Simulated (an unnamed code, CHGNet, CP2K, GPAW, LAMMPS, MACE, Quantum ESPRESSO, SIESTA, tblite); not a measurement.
# Running glassy 85GeO2-7MgO-7K2O (mol %) (79 atoms) with tblite

How near does tblite come to plane waves for glassy 85GeO2-7MgO-7K2O (mol %) (79 atoms)?

Program: tblite 0.8.0. Level of theory: the method is named at each step. Results are calculated unless marked as measured.

### Step 1. The starting structure

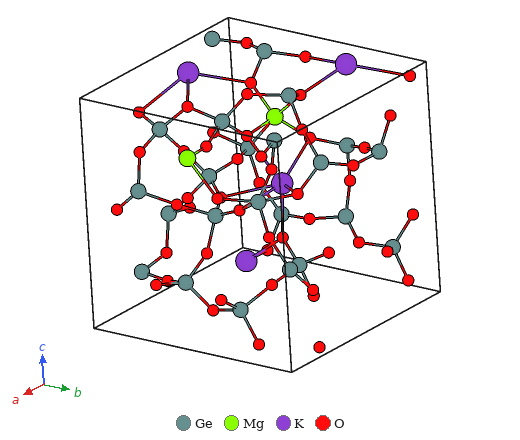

The cell as given, slightly off an axis (germanium teal, magnesium green, potassium purple, oxygen red). Bonds to atoms that aren't drawn are left out. Some periodic images of atoms are drawn too.

The cell holds 79 atoms: 23 Ge, 2 Mg, 4 K and 50 O. Its edges and angles: a = 10.745 Å, b = 10.745 Å, c = 10.745 Å, α = 90.0°, β = 90.0°, γ = 90.0°. 79 atoms (23 Ge, 2 Mg, 4 K, 50 O) placed at random at 3.57 g/cm³, melted at 4000 K for 10 ps at fixed volume with the Morse and Coulomb pair potential with partial charges (Pedone, Malavasi, Menziani, Cormack and Segre, J. Phys. Chem. B 110, 11780 (2006)). Quenched from 4000 K to 300 K at 20 K/ps and fixed volume, held 10 ps at zero pressure.

The yardstick, on the same geometry:

| Item | Value |
| --- | --- |
| method | Kohn-Sham DFT, PBE, SSSP efficiency 1.3.0 pseudopotentials, plane waves (Quantum ESPRESSO 7.5); sssp-pbe-1.3.0-efficiency, cutoffs 60/480 Ry, Γ point |
| r.m.s. force component | 1.183 eV/Å |
| longest force | 4.892 eV/Å |
| pressure | 4.448 GPa |
| gap (highest filled to lowest empty level) | 1.025 eV |
| time | 4.2 min on 4 MPI ranks of Arm Neoverse V1, shared host |
| CPU time | 17 min |

### Step 2. GFN1-xTB

Method: GFN1-xTB tight binding, diagonalisation.

Input file run.py:

```python
import numpy as np
from ase.io import read
from tblite.ase import TBLite

atoms = read("structure.xyz")
atoms.calc = TBLite(method="GFN1-xTB", electronic_temperature=580, accuracy=1.0, max_iterations=250, mixer_damping=0.4, verbosity=1)
energy = atoms.get_potential_energy()
forces = atoms.get_forces()
print(f"energy {energy:.6f} eV")
print("forces (eV/A)")
for i, (a, f) in enumerate(zip(atoms, forces)):
    print(f"{i:4d} {a.symbol:2s} {f[0]:10.5f} {f[1]:10.5f} {f[2]:10.5f}")
stress = -atoms.get_stress(voigt=False) * 160.21766
print("stress (GPa, compression positive)")
for row in stress:
    print(" ".join(f"{x:10.4f}" for x in row))
print("charges (e)")
print(np.array2string(atoms.get_charges(), precision=4, suppress_small=True, max_line_width=110, threshold=100000))
```

Input file structure.xyz:

```xyz
79
Lattice="10.74457 0.00000 0.00000 0.00000 10.74457 0.00000 0.00000 0.00000 10.74457" Properties=species:S:1:pos:R:3 pbc="T T T"
Ge 8.99675 6.76865 1.54990
Ge 1.76963 3.26345 10.42213
Ge 9.82924 10.28954 4.39539
Ge 2.09487 9.92766 2.66025
Ge 8.92498 3.77951 2.21951
Ge 1.32212 6.83376 3.23089
Ge 2.91328 10.15770 7.45028
Ge 5.50745 2.73600 5.79068
Ge 2.33308 2.47587 5.94390
Ge 5.20252 0.13882 3.44396
Ge 5.17953 7.15803 10.28986
Ge 8.01899 4.93380 5.24561
Ge 6.83892 4.69753 9.19563
Ge 7.45920 1.71698 8.46855
Ge 1.35371 7.17544 6.62209
Ge 1.66186 3.56623 2.83345
Ge 7.87663 0.57365 1.74567
Ge 5.93165 7.73835 2.75781
Ge 6.15922 9.46339 7.94819
Ge 8.78712 7.95335 6.74297
Ge 10.01276 2.34017 6.59835
Ge 9.12816 9.31382 9.98944
Ge 1.33104 0.08349 10.23603
Mg 10.26934 5.35961 8.79959
Mg 3.60835 5.06993 8.34993
K 5.28579 6.56762 6.11280
K 4.85246 1.42387 10.15083
K 1.49736 7.51024 10.53086
K 5.17276 4.23669 2.00085
O 6.38066 2.12334 7.14858
O 9.56836 9.04188 5.56569
O 9.06509 1.80143 7.98601
O 3.16095 3.51380 9.47811
O 0.65381 10.01329 3.69259
O 3.92069 3.11700 6.11688
O 8.81656 5.11119 1.14430
O 5.26742 7.90725 1.11239
O 3.70451 6.63252 9.69998
O 6.81711 0.12679 8.73405
O 8.27224 6.48198 5.88330
O 6.96893 2.94186 9.59103
O 2.34275 5.93014 7.08561
O 5.57525 5.01428 8.13471
O 8.27955 2.27323 1.78940
O 0.71946 4.68055 10.06433
O 5.51723 1.49102 4.53775
O 2.08241 8.70761 7.06574
O 1.17535 7.07616 4.89619
O 3.53292 0.00849 3.11163
O 10.54128 7.09367 7.34262
O 2.34780 3.21413 1.32029
O 9.22131 7.83859 0.21511
O 9.88844 1.00172 5.43546
O 1.04007 1.74589 10.25999
O 2.21080 8.16813 2.58482
O 8.75876 8.77316 8.40193
[... 19 atom lines left out ...]
O 1.84345 5.23185 2.99376
O 5.83860 8.28277 9.14621
O 6.30201 5.75082 10.48058
O 6.48284 4.07542 5.39861
```

The run is started by

```
$ OMP_NUM_THREADS=1 python run.py > output.txt
```

The log of the run:

```text
------------------------------------------------------------
  cycle        total energy    energy error   density error
------------------------------------------------------------
      1     -231.1411899893  -2.3161715E+02   1.1220527E+00
      2     -228.8384773323   2.3027127E+00   9.9883138E-01
      3     -248.9787668740  -2.0140290E+01   6.4384911E-01
      4     -261.3817464807  -1.2402980E+01   4.2293829E-01
      5     -263.1147705346  -1.7330241E+00   3.8460719E-01
      6     -275.4613417821  -1.2346571E+01   1.4537084E-01
      7     -277.5468274714  -2.0854857E+00   6.4202739E-02
      8     -277.5611226854  -1.4295214E-02   5.5737227E-02
      9     -277.5565878952   4.5347902E-03   5.1868992E-02
     10     -277.6767951952  -1.2020730E-01   3.0320615E-02
     11     -277.7215279342  -4.4732739E-02   2.1304219E-02
     12     -277.7641401891  -4.2612255E-02   7.2851570E-03
     13     -277.7680559555  -3.9157664E-03   3.9778541E-03
     14     -277.7688811500  -8.2519449E-04   2.3712409E-03
     15     -277.7690803696  -1.9921954E-04   1.8304514E-03
     16     -277.7692987006  -2.1833102E-04   8.4563888E-04
     17     -277.7693430596  -4.4359077E-05   4.6695899E-04
     18     -277.7693544413  -1.1381679E-05   2.1920076E-04
     19     -277.7693568186  -2.3772279E-06   1.5202716E-04
     20     -277.7693580241  -1.2055679E-06   7.5910440E-05
     21     -277.7693580081   1.6046556E-08   6.3852398E-05
     22     -277.7693583951  -3.8700063E-07   1.9097528E-05
------------------------------------------------------------
energy -7558.489237 eV
forces (eV/A)
   0 Ge   -0.79026    0.48055    0.43378
   1 Ge    0.10059    2.64468   -1.17253
   2 Ge    0.18473    0.68880    0.65589
   3 Ge   -0.73835   -1.21539    1.02612
   4 Ge    1.88183    0.06364   -0.05443
   5 Ge   -1.10828    0.20341   -0.04691
   6 Ge    0.10607    0.17014   -0.32009
   7 Ge    1.53148   -0.86946    0.31494
   8 Ge   -0.32139   -0.60671    0.08045
   9 Ge    0.85763    0.04614   -0.18829
  10 Ge    0.06991   -0.96413    0.32644
  11 Ge    0.39344   -2.05461   -0.15295
  12 Ge    0.31432    0.34463   -0.66482
  13 Ge   -1.46120    0.70301   -0.87628
  14 Ge    0.00701   -0.25775   -0.21761
  15 Ge   -2.52739    0.32394   -0.76609
  16 Ge    0.16646   -0.05006    0.45549
  17 Ge   -0.72297   -1.93026   -0.38056
  18 Ge   -0.02984   -0.30044   -0.23428
  19 Ge    0.17222    0.85573    0.16678
  20 Ge   -1.55418   -0.01440   -1.04672
  21 Ge    0.14665   -1.15631    0.62541
  22 Ge   -0.45364    0.60594    0.46519
  23 Mg   -0.54583    0.07378   -0.20895
[...]
71 O     0.48903   -0.87531    0.42726
  72 O     0.98126    0.73966    0.49170
  73 O     0.60407    0.51817    0.00304
  74 O     0.63580   -0.75944   -0.06512
  75 O     1.68931    1.18074   -0.01373
  76 O     0.40222    0.24655    0.14029
  77 O     0.18194    0.10314    1.58336
  78 O    -0.53391    1.45023   -0.84984
stress (GPa, compression positive)
    0.1383     0.0962     0.2654
    0.0962    -0.6367    -0.1367
    0.2654    -0.1367     1.2710
charges (e)
[ 0.9078  0.8741  0.9023  0.9023  0.9031  0.9034  0.8989  0.9089  0.9116  0.8993  0.8806  0.9208  0.8872
  0.9079  0.8841  0.8975  0.9059  0.8805  0.9068  0.9355  0.901   0.9131  0.8978  0.819   0.8669 -0.0722
 -0.0148 -0.0426  0.0144 -0.4535 -0.4016 -0.3998 -0.5735 -0.4205 -0.4092 -0.41   -0.4451 -0.5649 -0.4343
 -0.3856 -0.4397 -0.5688 -0.583  -0.4144 -0.5719 -0.425  -0.4244 -0.4206 -0.4065 -0.4816 -0.4277 -0.4451
 -0.4367 -0.4216 -0.4214 -0.4282 -0.4337 -0.4391 -0.4456 -0.4287 -0.4303 -0.4144 -0.5385 -0.429  -0.4406
 -0.4315 -0.4244 -0.4335 -0.4321 -0.4125 -0.4092 -0.4053 -0.3972 -0.5608 -0.4554 -0.4156 -0.4392 -0.4498
 -0.4201]
```

Banners, paths, timers and routine set-up lines are dropped from the logs unmarked, and long logs keep their key lines alone; longer cuts are marked.

Numbers from this run, and their distance from the reference:

| Item | Value |
| --- | --- |
| r.m.s. force component | 0.7491 eV/Å |
| r.m.s. difference of force components | 524.6 meV/Å |
| longest difference of force vectors | 2270 meV/Å |
| force difference over r.m.s. force | 44.36 % |
| slope of forces against the reference's | 0.6022 |
| correlation of force components | 0.9507 |
| pressure | 0.2575 GPa |
| pressure difference | -4.191 GPa |

Length of the force difference by element (eV/Å):

```csv
element,atoms,mean,most
Ge,23,1.3,2.3
K,4,0.50,0.59
Mg,2,0.60,0.72
O,50,0.57,1.6
```

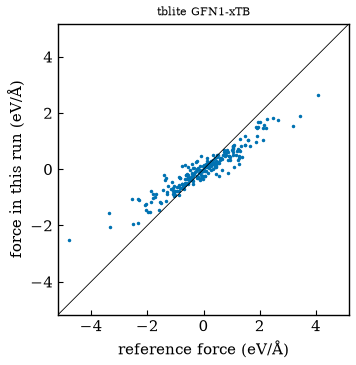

Force components against those of the reference; the line marks equality.

A closer look about Mg25, one of the 2 Mg atoms: 13 atoms, nearest first, numbered in the order of the input, with positions taken from that point.

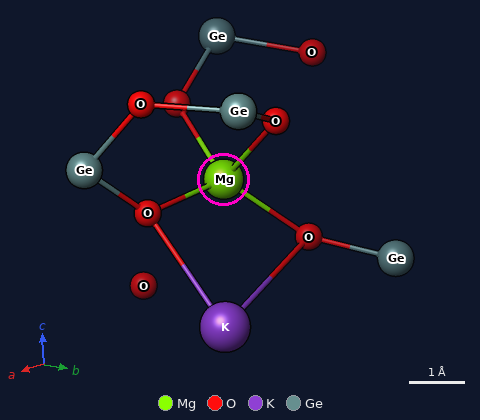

The atoms of the table, within 3.5 Å (arrows a, b, c point along x, y, z); some may hide others; the central atom is ringed.

| atom | x | y | z | distance (Å) | bonds | Mulliken charge (e) | Fx | Fy | Fz (eV/Å) |
| --- | --- | --- | --- | --- | --- | --- | --- | --- | --- |
| Mg25 | 0.00 | 0.00 | 0.00 | 0.00 | 4 | 0.87 | 0.10 | 0.09 | 0.51 |
| O33 | -0.45 | -1.56 | 1.13 | 1.97 | 3 | -0.57 | 0.72 | -0.19 | -0.52 |
| O43 | 1.97 | -0.06 | -0.22 | 1.98 | 3 | -0.58 | -1.03 | -0.32 | -1.44 |
| O42 | -1.27 | 0.86 | -1.26 | 1.98 | 3 | -0.57 | 1.05 | -1.27 | 0.68 |
| O38 | 0.10 | 1.56 | 1.35 | 2.07 | 3 | -0.56 | -0.98 | -0.15 | 0.04 |
| O35 | 0.31 | -1.95 | -2.23 | 2.98 | 2 | -0.41 | -1.24 | 1.78 | 0.82 |
| K26 | 1.68 | 1.50 | -2.24 | 3.17 | 6 | -0.07 | 0.25 | 0.21 | 0.03 |
| Ge11 | 1.57 | 2.09 | 1.94 | 3.25 | 4 | 0.88 | 0.07 | -0.96 | 0.33 |
| Ge2 | -1.84 | -1.81 | 2.07 | 3.31 | 4 | 0.87 | 0.10 | 2.64 | -1.17 |
| Ge13 | 3.23 | -0.37 | 0.85 | 3.36 | 4 | 0.89 | 0.31 | 0.34 | -0.66 |
| O45 | -2.89 | -0.39 | 1.71 | 3.38 | 3 | -0.57 | 0.12 | -0.53 | 0.24 |
| O78 | 2.69 | 0.68 | 2.13 | 3.50 | 3 | -0.45 | 0.18 | 0.10 | 1.58 |
| Ge15 | -2.25 | 2.11 | -1.73 | 3.54 | 4 | 0.88 | 0.01 | -0.26 | -0.22 |

Atoms are counted from 1 here, from 0 in the log.

Forces lie 44 % from the reference's.

### Step 3. Outcome

| Quantity | Value |
| --- | --- |
| force difference from the reference | tblite GFN1-xTB, 44 % |

In words: Tight binding differs by 44 % (tblite GFN1-xTB); it is another model, with fitted parameters of its own, and the xTB methods hold dispersion. Its pressure misses by -4.2 GPa. Periodic xTB results under one method name differ between programs and library versions. The reference's pressure holds the uncorrected Pulay stress of its 60 Ry basis, so small pressure differences, and their order, may be the reference's own error. The quench rate of 20 K/ps is many orders above laboratory rates, so the cell is likely richer in defects and strain than a real sample. The network of bonds at the start is that of the classical potential that made the cell, and needn't be the one that DFT or experiment would give. The electronic-structure runs sample only Γ, in a cell whose shortest periodic width is 11 Å.

[Also dropped from logs without a mark: logging warnings of Python, and SIESTA's first energy breakdown and zero terms.]

[Logs are printed without paths, hosts, clocks, repeated set-up lines and the standing remarks that a program may print on its own settings, such as how far it seeks lower states.]

[Hosts, paths, dates, database ids (printed as entryN), source tags and the programs' standing remarks are cut or masked in the printed files.]
